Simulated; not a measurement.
# SrSc2H2: a trial structure relaxed, part 2 of 3

The task: take a trial cell of SrSc2H2 to zero force and stress.

DFT PBE, scalar-relativistic, plane waves, PAW. Earlier steps stand in the parts before.

## 3. Rough relaxation on the coarse mesh

input.yaml reads:

```yaml
crystal:
  lattice:
    - [3.61256339, 0.0, 0.0]
    - [-1.80628169, 3.12857167, 0.0]
    - [0.0, 0.0, 6.34523835]
  atoms:
    - { symbol: Sr, position: [0.0, 0.0, 0.5] }
    - { symbol: Sc, position: [0.66666667, 0.33333333, 0.868604] }
    - { symbol: Sc, position: [0.33333333, 0.66666667, 0.131396] }
    - { symbol: H, position: [0.66666667, 0.33333333, 0.22053701] }
    - { symbol: H, position: [0.33333333, 0.66666667, 0.77946299] }
basis:
  ecutwfc: 420
kpoints:
  mp_grid: { grid: [6, 6, 4] }
hamiltonian:
  xc: pbe
scf:
  occupations: { method: gaussian, width: 0.1 }
  lower_state_search: "off"
output:
  forces: true
  stress: true
  eigenvalues: true
relax:
  adjacent_minimum: "off"
  f_tol: 0.04
  max_steps: 70
  cell: { stress_tol: 0.4 }
```

Run with:

```sh
> dft run input.yaml --threads 1 --pin off --max-ram 2048MiB --backend cpu --events-out ev --progress --plain --runs-dir out
```

Output:

```text
Warning: RAYON_NUM_THREADS=1 ignored (pool sized by the plan → 1); use --threads N
Engine: dft, x86_64-unknown-linux-gnu
Pseudopotentials: kind: paw
Pseudopotential: Sr, paw, valence charge 10, recommended cutoff 420 eV (normal), Sr.paw
Pseudopotential: Sc, paw, valence charge 11, recommended cutoff 420 eV (normal), Sc.paw
Pseudopotential: H, paw, valence charge 1, recommended cutoff 420 eV (normal), H.paw
Functional definition: PBE
  parameter kappa = 0.804
  parameter beta = 0.06672455060314922
  exchange = pbe_x(kappa = kappa, mu = beta*pi^2/3)
  correlation = pbe_c(beta = beta)
Crystal: 5 atoms, lattice volume = 71.715 Å³
Basis set: ecut = 420 eV, 1389 PW (Γ), exchange–correlation on 50×50×90 points (8 copies of the dense FFT grid, shifted against one another)
Bands: 22, of which v1, the nominal top of the filled ones, is band 17 counted from 1 (16 counted from 0)
Symmetry: 12 space group operations
Space group: P-3m1 (ITA 164), of the structure as read, at distance tolerance 4.2e-5 Å
k-points: 24 of 144
Non-local potential: Sr, projectors of the file, l = 0: 3, l = 1: 2, l = 2: 2
Non-local potential: Sc, projectors of the file, l = 0: 3, l = 1: 2, l = 2: 3, l = 3: 1
Non-local potential: H, projectors of the file, l = 0: 2, l = 1: 1
PAW form: soft (Blöchl's): semilocal exchange-correlation on the pseudo side does not see the compensation charge
PAW one-centre angular grid: Sr, 110 points (default); XC on 64 Gauss nodes
PAW one-centre angular grid: Sc, 590 points (default); XC on 64 Gauss nodes
PAW one-centre angular grid: H, 110 points (default); XC on 64 Gauss nodes
Initial density: superposition of atomic densities (neutral atoms: chi_scale 0, normalization atom), corrected by the library's trained network
Initial wavefunctions: pseudopotential atomic-orbital guess
Functional: x = pbe(κ = 0.804, μ = 0.2195149727645171), c = pbe(β = 0.06672455060314922)
SCF iter   1: F=—  HF=-7846.118674 eV  |F-HF|=—  |Δ(HF+E_count)|=         —  Δρ=6.77e-3  dr2=8.52e-2  ethr=1.77e-3  ⟨swp⟩=6.5  Hψ=2916  notcnv=0
preconditioner: auto → Kerker (q_TF=auto, 2.409 Å⁻¹)  [metal: Δε(μ)=0.017 eV  Ē_g=3.953 eV  σ=0.100 eV  W_gap=0.10  n_scr=22 (ndim 8)  ℏωp=13.9 eV  f_vac=0.000  D(μ)=6.53/eV (n_scr^D=86)]
SCF iter   2: F=—  HF=-7846.110347 eV  |F-HF|=—  |Δ(HF+E_count)|=   8.33e-3  Δρ=3.78e-3  dr2=3.25e-2  ethr=2.51e-4  ⟨swp⟩=1.1  Hψ=723  notcnv=0
SCF iter   3: F=—  HF=-7846.106314 eV  |F-HF|=—  |Δ(HF+E_count)|=   4.03e-3  Δρ=9.87e-4  dr2=1.26e-3  ethr=9.57e-5  ⟨swp⟩=2.0  Hψ=608  notcnv=0
SCF iter   4: F=—  HF=-7846.106142 eV  |F-HF|=—  |Δ(HF+E_count)|=   1.72e-4  Δρ=3.39e-4  dr2=1.92e-4  ethr=3.69e-6  ⟨swp⟩=2.0  Hψ=631  notcnv=0
SCF iter   5: F=—  HF=-7846.106110 eV  |F-HF|=—  |Δ(HF+E_count)|=   3.13e-5  Δρ=7.22e-5  dr2=6.03e-6  ethr=5.65e-7  ⟨swp⟩=2.0  Hψ=629  notcnv=0
SCF iter   6: F=—  HF=-7846.106072 eV  |F-HF|=—  |Δ(HF+E_count)|=   3.83e-5  Δρ=2.04e-5  dr2=2.63e-7  ethr=1.77e-8  ⟨swp⟩=2.1  Hψ=880  notcnv=0
SCF iter   7: F=-7846.106072 eV  HF=-7846.106072 eV  |F-HF|=6.79e-9  |Δ(HF+E_count)|=   3.54e-8  Δρ=4.71e-6  dr2=2.11e-8  ethr=2.94e-10  ⟨swp⟩=7.0  Hψ=2574  notcnv=0
SCF 1 converged in 7 iterations: F = -7846.106072 eV  dr2 = 2.11e-8
relax step   1: F+E_penalty+E_count = -7846.10607196 eV  Δ(F+E_penalty+E_count) = +0.000e0 eV  max|allowed force component| = 1.133e0 eV/Å  Δτ_max = 0.0000 Å  P = +15.429 GPa  Ω = 71.715 Å³  (7 SCF iters, dr2 threshold 1.00e-7 eV, accepted)
Crystal: 5 atoms, lattice volume = 78.029 Å³
Basis set: ecut = 420 eV, 1535 PW (Γ), exchange–correlation on 50×50×90 points (8 copies of the dense FFT grid, shifted against one another)
Initial density: handed on by an earlier stage of this run
Initial wavefunctions: those handed on with the density
iter 1 solved again at ethr=6.98e-4 eV; its pass at ethr=3.10e-3 eV (dr2=2.37e-1 eV) is discarded
SCF iter   1: F=—  HF=-7846.828170 eV  |F-HF|=—  |Δ(HF+E_count)|=         —  Δρ=8.42e-3  dr2=2.39e-1  ethr=6.98e-4  ⟨swp⟩=1.0  Hψ=3278  notcnv=0
preconditioner: auto → Kerker (q_TF=auto, 2.376 Å⁻¹)  [metal: Δε(μ)=0.003 eV  Ē_g=3.833 eV  σ=0.100 eV  W_gap=0.01  n_scr=22 (ndim 8)  ℏωp=13.3 eV  f_vac=0.000  D(μ)=4.32/eV (n_scr^D=36)]
SCF iter   2: F=—  HF=-7846.807360 eV  |F-HF|=—  |Δ(HF+E_count)|=   2.08e-2  Δρ=3.84e-3  dr2=5.99e-2  ethr=6.98e-4  ⟨swp⟩=2.1  Hψ=632  notcnv=0
SCF iter   3: F=—  HF=-7846.799787 eV  |F-HF|=—  |Δ(HF+E_count)|=   7.57e-3  Δρ=8.26e-4  dr2=1.02e-3  ethr=1.76e-4  ⟨swp⟩=2.0  Hψ=576  notcnv=0
SCF iter   4: F=—  HF=-7846.799748 eV  |F-HF|=—  |Δ(HF+E_count)|=   3.91e-5  Δρ=2.44e-4  dr2=5.55e-5  ethr=3.01e-6  ⟨swp⟩=2.0  Hψ=648  notcnv=0
SCF iter   5: F=—  HF=-7846.799759 eV  |F-HF|=—  |Δ(HF+E_count)|=   1.03e-5  Δρ=4.75e-5  dr2=2.39e-6  ethr=1.63e-7  ⟨swp⟩=2.3  Hψ=659  notcnv=0
SCF iter   6: F=-7846.799759 eV  HF=-7846.799759 eV  |F-HF|=3.22e-8  |Δ(HF+E_count)|=   7.79e-8  Δρ=1.24e-5  dr2=1.16e-7  ethr=1.47e-9  ⟨swp⟩=7.5  Hψ=2606  notcnv=0
SCF 2 converged in 6 iterations: F = -7846.799759 eV  dr2 = 1.16e-7
relax step   2: F+E_penalty+E_count = -7846.79975868 eV  Δ(F+E_penalty+E_count) = -6.937e-1 eV  max|allowed force component| = 4.746e-1 eV/Å  Δτ_max = 0.0447 Å  P = +8.628 GPa  Ω = 78.029 Å³  energy of the carried Pulay correction = -2.535e-3 eV  (6 SCF iters, dr2 threshold 5.00e-7 eV, accepted)
Crystal: 5 atoms, lattice volume = 82.130 Å³
Basis set: ecut = 420 eV, 1595 PW (Γ), exchange–correlation on 50×50×90 points (8 copies of the dense FFT grid, shifted against one another)
iter 1 solved again at ethr=1.53e-4 eV; its pass at ethr=3.10e-3 eV (dr2=5.22e-2 eV) is discarded
SCF iter   1: F=—  HF=-7847.198558 eV  |F-HF|=—  |Δ(HF+E_count)|=         —  Δρ=4.29e-3  dr2=5.28e-2  ethr=1.53e-4  ⟨swp⟩=2.0  Hψ=3248  notcnv=0
preconditioner: auto → Kerker (q_TF=auto, 2.355 Å⁻¹)  [metal: Δε(μ)=0.077 eV  Ē_g=3.779 eV  σ=0.100 eV  W_gap=0.40  n_scr=22 (ndim 8)  ℏωp=13.0 eV  f_vac=0.000  D(μ)=4.50/eV (n_scr^D=36)]
SCF iter   2: F=—  HF=-7847.194754 eV  |F-HF|=—  |Δ(HF+E_count)|=   3.80e-3  Δρ=1.94e-3  dr2=1.29e-2  ethr=1.53e-4  ⟨swp⟩=1.1  Hψ=530  notcnv=0
SCF iter   3: F=—  HF=-7847.193445 eV  |F-HF|=—  |Δ(HF+E_count)|=   1.31e-3  Δρ=3.42e-4  dr2=2.31e-4  ethr=3.81e-5  ⟨swp⟩=2.0  Hψ=577  notcnv=0
SCF iter   4: F=—  HF=-7847.193312 eV  |F-HF|=—  |Δ(HF+E_count)|=   1.33e-4  Δρ=1.08e-4  dr2=1.20e-5  ethr=6.80e-7  ⟨swp⟩=2.2  Hψ=665  notcnv=0
SCF iter   5: F=—  HF=-7847.193314 eV  |F-HF|=—  |Δ(HF+E_count)|=   1.45e-6  Δρ=2.28e-5  dr2=5.48e-7  ethr=3.52e-8  ⟨swp⟩=2.0  Hψ=698  notcnv=0
SCF iter   6: F=-7847.193314 eV  HF=-7847.193314 eV  |F-HF|=9.31e-9  |Δ(HF+E_count)|=   4.78e-8  Δρ=6.69e-6  dr2=3.35e-8  ethr=1.47e-9  ⟨swp⟩=6.5  Hψ=2359  notcnv=0
SCF 3 converged in 6 iterations: F = -7847.193314 eV  dr2 = 3.35e-8
relax step   3: F+E_penalty+E_count = -7847.19331393 eV  Δ(F+E_penalty+E_count) = -3.936e-1 eV  max|allowed force component| = 1.865e-1 eV/Å  Δτ_max = 0.0333 Å  P = +5.098 GPa  Ω = 82.130 Å³  energy of the carried Pulay correction = -4.070e-3 eV  (6 SCF iters, dr2 threshold 5.00e-7 eV, accepted)
[... from here on, the SCF cycles and remarks between the steps are left out ...]
relax step   4: F+E_penalty+E_count = -7847.45950801 eV  Δ(F+E_penalty+E_count) = -2.662e-1 eV  max|allowed force component| = 1.440e-1 eV/Å  Δτ_max = 0.0288 Å  P = +2.963 GPa  Ω = 85.356 Å³  energy of the carried Pulay correction = -5.222e-3 eV  (6 SCF iters, dr2 threshold 5.00e-7 eV, accepted)
relax step   5: F+E_penalty+E_count = -7847.65322039 eV  Δ(F+E_penalty+E_count) = -1.937e-1 eV  max|allowed force component| = 9.809e-2 eV/Å  Δτ_max = 0.0330 Å  P = +1.662 GPa  Ω = 87.731 Å³  energy of the carried Pulay correction = -6.041e-3 eV  (6 SCF iters, dr2 threshold 5.00e-7 eV, accepted)
relax step   6: F+E_penalty+E_count = -7847.77677860 eV  Δ(F+E_penalty+E_count) = -1.236e-1 eV  max|allowed force component| = 1.608e-1 eV/Å  Δτ_max = 0.0327 Å  P = +0.808 GPa  Ω = 89.769 Å³  energy of the carried Pulay correction = -6.724e-3 eV  (6 SCF iters, dr2 threshold 5.00e-7 eV, accepted)
relax step   7: F+E_penalty+E_count = -7847.85685531 eV  Δ(F+E_penalty+E_count) = -8.008e-2 eV  max|allowed force component| = 1.837e-1 eV/Å  Δτ_max = 0.1068 Å  P = +0.358 GPa  Ω = 91.214 Å³  energy of the carried Pulay correction = -7.198e-3 eV  (6 SCF iters, dr2 threshold 5.00e-7 eV, accepted)
relax step   8: F+E_penalty+E_count = -7848.03115227 eV  Δ(F+E_penalty+E_count) = -1.743e-1 eV  max|allowed force component| = 4.565e-1 eV/Å  Δτ_max = 0.1953 Å  P = +0.101 GPa  Ω = 92.955 Å³  energy of the carried Pulay correction = -7.759e-3 eV  (6 SCF iters, dr2 threshold 5.00e-7 eV, accepted)
relax step   9: F+E_penalty+E_count = -7848.25920858 eV  Δ(F+E_penalty+E_count) = -2.281e-1 eV  max|allowed force component| = 3.259e-1 eV/Å  Δτ_max = 0.1953 Å  P = +0.282 GPa  Ω = 94.092 Å³  energy of the carried Pulay correction = -8.119e-3 eV  (6 SCF iters, dr2 threshold 5.00e-7 eV, accepted)
relax step  10: F+E_penalty+E_count = -7848.30795146 eV  Δ(F+E_penalty+E_count) = -4.874e-2 eV  max|allowed force component| = 4.661e-1 eV/Å  Δτ_max = 0.1950 Å  P = +0.433 GPa  Ω = 94.710 Å³  energy of the carried Pulay correction = -8.313e-3 eV  (6 SCF iters, dr2 threshold 5.00e-7 eV, accepted)
relax step  11: F+E_penalty+E_count = -7848.31676968 eV  Δ(F+E_penalty+E_count) = -8.818e-3 eV  max|allowed force component| = 4.097e-2 eV/Å  Δτ_max = 0.0125 Å  P = -1.545 GPa  Ω = 94.768 Å³  energy of the carried Pulay correction = -8.331e-3 eV  (6 SCF iters, dr2 threshold 5.00e-7 eV, accepted)
relax step  12: F+E_penalty+E_count = -7848.34496037 eV  Δ(F+E_penalty+E_count) = -2.819e-2 eV  max|allowed force component| = 2.614e-1 eV/Å  Δτ_max = 0.0724 Å  P = +0.143 GPa  Ω = 93.036 Å³  energy of the carried Pulay correction = -7.785e-3 eV  (6 SCF iters, dr2 threshold 5.00e-7 eV, accepted)
relax step  13: F+E_penalty+E_count = -7848.35910575 eV  Δ(F+E_penalty+E_count) = -1.415e-2 eV  max|allowed force component| = 2.805e-2 eV/Å  Δτ_max = 0.0353 Å  P = +0.164 GPa  Ω = 93.263 Å³  energy of the carried Pulay correction = -7.857e-3 eV  (6 SCF iters, dr2 threshold 5.00e-7 eV, accepted)
relax step  14: F+E_penalty+E_count = -7848.53785811 eV  Δ(F+E_penalty+E_count) = -1.788e-1 eV  max|allowed force component| = 4.917e-2 eV/Å  Δτ_max = 0.0000 Å  P = +2.160 GPa  Ω = 93.263 Å³  stress off target by 5.57e0 GPa  SCF on the basis re-selected at this cell (its energy is not comparable with the rows above)  (6 SCF iters)
relax step  15: F+E_penalty+E_count = -7848.59588258 eV  Δ(F+E_penalty+E_count) = -5.802e-2 eV  max|allowed force component| = 2.170e-2 eV/Å  Δτ_max = 0.0137 Å  P = +0.833 GPa  Ω = 95.899 Å³  energy of the carried Pulay correction = -9.865e-4 eV  (6 SCF iters, dr2 threshold 5.00e-7 eV, accepted)
relax step  16: F+E_penalty+E_count = -7848.60694374 eV  Δ(F+E_penalty+E_count) = -1.106e-2 eV  max|allowed force component| = 6.498e-2 eV/Å  Δτ_max = 0.0388 Å  P = -0.215 GPa  Ω = 98.448 Å³  energy of the carried Pulay correction = -2.017e-3 eV  (6 SCF iters, dr2 threshold 5.00e-7 eV, accepted)
relax step  17: F+E_penalty+E_count = -7848.60914638 eV  Δ(F+E_penalty+E_count) = -2.203e-3 eV  max|allowed force component| = 2.812e-2 eV/Å  Δτ_max = 0.0234 Å  P = -0.056 GPa  Ω = 98.007 Å³  energy of the carried Pulay correction = -1.832e-3 eV  (6 SCF iters, dr2 threshold 2.64e-7 eV, accepted)
Basis set: ecut = 420 eV, 1873 PW (Γ), exchange–correlation on 48×48×128 points (8 copies of the dense FFT grid, shifted against one another)
iter 1 solved again at ethr=7.42e-6 eV; its pass at ethr=3.10e-3 eV (dr2=2.52e-3 eV) is discarded
SCF iter   1: F=—  HF=-7848.611073 eV  |F-HF|=—  |Δ(HF+E_count)|=         —  Δρ=1.86e-4  dr2=2.30e-6  ethr=7.42e-6  ⟨swp⟩=2.9  Hψ=3855  notcnv=0
eigensolver tolerance schedule: the retry pair's looser diagonalisation over-reported the residual by 1094.85 of it (diagonalisation noise at an unbounded share of the residual, at the tolerance the schedule requests for it); recorded, not acted on — ethr = c·dr2/N_el stays at c = 1.0e-1
preconditioner: auto → Kerker (q_TF=auto, 2.287 Å⁻¹)  [metal: Δε(μ)=0.028 eV  Ē_g=3.679 eV  σ=0.100 eV  W_gap=0.16  n_scr=24 (ndim 8)  ℏωp=11.9 eV  f_vac=0.000  D(μ)=3.79/eV (n_scr^D=36)]
SCF iter   2: F=—  HF=-7848.611102 eV  |F-HF|=—  |Δ(HF+E_count)|=   2.86e-5  Δρ=9.61e-5  dr2=6.24e-7  ethr=6.77e-9  ⟨swp⟩=2.7  Hψ=1150  notcnv=0
SCF iter   3: F=—  HF=-7848.611132 eV  |F-HF|=—  |Δ(HF+E_count)|=   3.04e-5  Δρ=5.82e-6  dr2=8.04e-9  ethr=1.83e-9  ⟨swp⟩=2.0  Hψ=647  notcnv=0
iter 4 did not close the SCF: its close was put off for the readings that it lacked (scf_convergence_deferred on its scf_iter line)
SCF iter   4: F=-7848.611132 eV  HF=-7848.611132 eV  |F-HF|=2.12e-9  |Δ(HF+E_count)|=   3.07e-8  Δρ=1.67e-6  dr2=1.10e-9  ethr=2.37e-11  ⟨swp⟩=2.1  Hψ=867  notcnv=0
iter 5 did not close the SCF: its close was put off for the readings that it lacked (scf_convergence_deferred on its scf_iter line)
SCF iter   5: F=-7848.611132 eV  HF=-7848.611132 eV  |F-HF|=2.64e-11  |Δ(HF+E_count)|=   2.27e-9  Δρ=4.29e-7  dr2=1.06e-10  ethr=3.25e-12  ⟨swp⟩=2.0  Hψ=832  notcnv=0
SCF iter   6: F=-7848.611132 eV  HF=-7848.611132 eV  |F-HF|=1.82e-12  |Δ(HF+E_count)|=  4.27e-11  Δρ=1.08e-7  dr2=6.95e-12  ethr=1.00e-12  ⟨swp⟩=2.9  Hψ=1798  notcnv=0
SCF 18 converged in 6 iterations: F = -7848.611132 eV  dr2 = 6.95e-12
relax step  18: F+E_penalty+E_count = -7848.61113201 eV  Δ(F+E_penalty+E_count) = -1.986e-3 eV  max|allowed force component| = 2.855e-2 eV/Å  Δτ_max = 0.0000 Å  P = -0.058 GPa  Ω = 98.007 Å³  stress off target by 1.56e-1 GPa  SCF on the basis re-selected at this cell (its energy is not comparable with the rows above)  (6 SCF iters)
basis re-selected at this cell: Δ(F+E_penalty+E_count) = -1.986e-3 eV, ΔP = -0.003 GPa vs the last step (what re-selecting the basis moved, of the pressure what is left beyond the Pulay correction that the steps carried, after the strain that the cell walked since its last selection, with what the two solves' SCF thresholds leave and, on support functions, any second-order correction that the steps lacked; it is no measure of the basis error at this ecutwfc). The dense FFT grid was sized anew with the basis: this SCF ran on 24×24×64 points, the steps before it on 24×24×60, so part of this shift can come from that change (see relax.cell in the input reference). This SCF's stress stands 1.56e-1 GPa from its target on what of the cell is left free (relax.cell.stress_tol is 4.00e-1 GPa) and its largest allowed force component is 2.85e-2 eV/Å (relax.f_tol is 4.00e-2 eV/Å): within both
SCF converged after 6 iterations
Free energy (F): -7848.611132 eV
Harris-Foulkes:  -7848.611132 eV  (|F-HF|=1.82e-12)
Internal energy: -7848.592191 eV  (E = F + TS)
E sigma→0 (E₀):  -7848.601662 eV
Entropy (-TS):   -0.018941 eV (-3.788 meV/atom)
Fermi energy:    7.947288 eV
--- Per-component energies (eV) ---
  E_band       = -482.136425
  E_kinetic    = 793.128874
  E_local      = -2759.192627  (includes V_loc(G=0)·N_el)
  E_nonlocal   = 369.755384
  E_hartree    = 915.169083
  E_xc         = -399.589599
  E_vxc        = -443.155434  (∫ρ·V_xc dr)
  E_paw        = -4606.054784  (= ΣΔE_a)
  E_vpaw       = -273.008410  (= ΣTr[D̂ρ^β])
  E_aug_tail   = -0.002375  (compensation charges beyond the density's cutoff)
  E_ewald      = -2161.806147
  E_smearing   = -0.018941  (= −TS)
  E_closure    = -0.000000  (closes the sum)
  Σ components = -7848.611132   (vs F -7848.611132, Δ=0.00e0)
--- Forces (eV/Å), atoms counted from 1 ---
  atom   1  Sr     0.00000000     0.00000000     0.00000000
  atom   2  Sc    -0.00000000     0.00000000    -0.00692965
  atom   3  Sc     0.00000000     0.00000000     0.00692965
  atom   4  H      0.00000000     0.00000000    -0.02854528
  atom   5  H     -0.00000000     0.00000000     0.02854528
  max |Σ_I F_I| component: 1.04e-17 eV/Å
--- Stress (GPa, compression-positive) ---
       -0.009772      -0.000000      -0.000000
       -0.000000      -0.009772       0.000000
       -0.000000       0.000000      -0.155758
  P = ⅓ Tr σ = -0.0584 GPa (-0.584 kbar)
--- Band table (eV; the first three rows and the last of 24) ---
  k-point 0: bands = ["-42.1316", "-42.0939", "-28.0076", "-20.8878", "-20.6740", "-20.6606", "-20.6606", "-20.6164", "-20.6164", "-9.9291", "-9.7072", "-9.7072", "0.4265", "2.4739", "4.8230", "7.0296", "8.2604", "8.7112", "8.7112", "8.7531", "8.7531", "9.1516"]
  k-point 1: bands = ["-42.1316", "-42.0939", "-28.0076", "-20.8880", "-20.6739", "-20.6606", "-20.6606", "-20.6164", "-20.6164", "-9.9293", "-9.7072", "-9.7072", "0.4454", "2.4340", "4.7871", "7.2114", "8.2667", "8.7180", "8.7180", "8.7486", "8.7486", "9.0144"]
  k-point 2: bands = ["-42.1316", "-42.0939", "-28.0076", "-20.8881", "-20.6738", "-20.6606", "-20.6606", "-20.6164", "-20.6164", "-9.9294", "-9.7072", "-9.7072", "0.4650", "2.3937", "4.7549", "7.4214", "8.2608", "8.7254", "8.7254", "8.7437", "8.7437", "8.8596"]
  k-point 23: bands = ["-42.0963", "-42.0963", "-27.8915", "-20.8335", "-20.8335", "-20.7724", "-20.6900", "-20.6754", "-20.6754", "-10.3155", "-10.3155", "-9.7572", "2.7664", "2.7664", "6.8418", "7.8799", "7.8799", "7.9739", "8.2248", "8.5603", "8.5603", "10.0881"]
--- Relaxed structure (16 steps of the walk, 16 accepted, 2 SCFs on fresh bases) ---
  F+E_penalty+E_count = -7848.61113201 eV   max|allowed force component| = 2.855e-2 eV/Å   (the final SCF, on the basis selected at the relaxed cell)
  cell:  # Å, volume = 98.0066 Å³
    - [3.545242321050145, -2.8329559855713836e-9, 8.553952880879625e-17]
    - [-1.772621158071661, 3.070269914017611, -6.594744654981113e-17]
    - [1.5024475414798568e-16, -4.7008006699601794e-17, 9.003946428574134]
  atoms:
    - { symbol: Sr, position: [0.0, 0.0, 0.5000000000000001] }
    - { symbol: Sc, position: [0.6666666666666667, 0.33333333333333326, 0.8620032814096147] }
    - { symbol: Sc, position: [0.33333333333333337, 0.6666666666666667, 0.13799671859038545] }
    - { symbol: H, position: [0.6666666666666667, 0.33333333333333326, 0.08815522967627756] }
    - { symbol: H, position: [0.33333333333333337, 0.6666666666666667, 0.9118447703237227] }
```

Run time: 29 s. Hardware: 1 thread of Intel Xeon 6975P-C (Granite Rapids), shared host; peak memory 0.45 GiB.

Step by step:

```csv
step,energy from step 1 (eV/cell),largest force component (eV/Å),pressure (GPa),volume (Å³)
1,0.0000,1.1334,15.43,71.71
2,-0.6937,0.4746,8.63,78.03
3,-1.0872,0.1865,5.10,82.13
4,-1.3534,0.1440,2.96,85.36
5,-1.5471,0.0981,1.66,87.73
6,-1.6707,0.1608,0.81,89.77
7,-1.7508,0.1837,0.36,91.21
8,-1.9251,0.4565,0.10,92.95
9,-2.1531,0.3259,0.28,94.09
10,-2.2019,0.4661,0.43,94.71
11,-2.2107,0.0410,-1.55,94.77
12,-2.2389,0.2614,0.14,93.04
13,-2.2530,0.0281,0.16,93.26
14,-2.4318,0.0492,2.16,93.26
15,-2.4898,0.0217,0.83,95.90
16,-2.5009,0.0650,-0.22,98.45
17,-2.5031,0.0281,-0.06,98.01
18,-2.5051,0.0285,-0.06,98.01
```

Step 1 is the start. Steps 14, 18 each repeat the geometry before them on a plane-wave basis chosen anew, so the energy can jump there without any move.

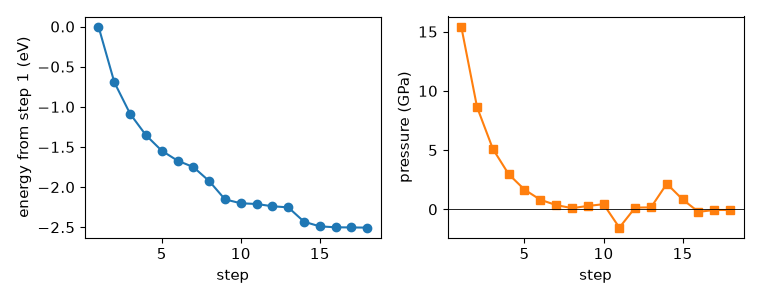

Energy and pressure along the relaxation.

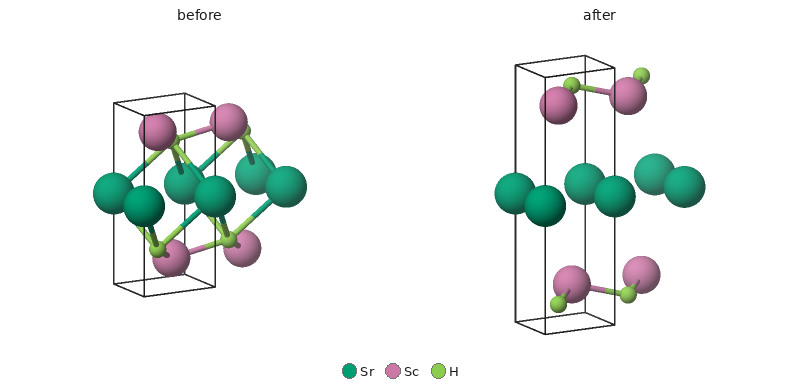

The structure before (left) and after (right) the relaxation, drawn at the same scale.

|  | before | after | change |
| --- | --- | --- | --- |
| a (Å) | 3.613 | 3.545 | -1.9 % |
| b (Å) | 3.613 | 3.545 | -1.9 % |
| c (Å) | 6.345 | 9.004 | +41.9 % |
| volume (Å³/atom) | 14.34 | 19.60 | +36.7 % |
| shortest distance (Å) | 2.161 | 2.036 | -5.8 % |
| space group (0.01 Å) | P-3m1 | P-3m1 | same |

The run keeps the 12 symmetry operations of the start, so it could not have lowered the symmetry.

(Part 2 of 3 ends here.)
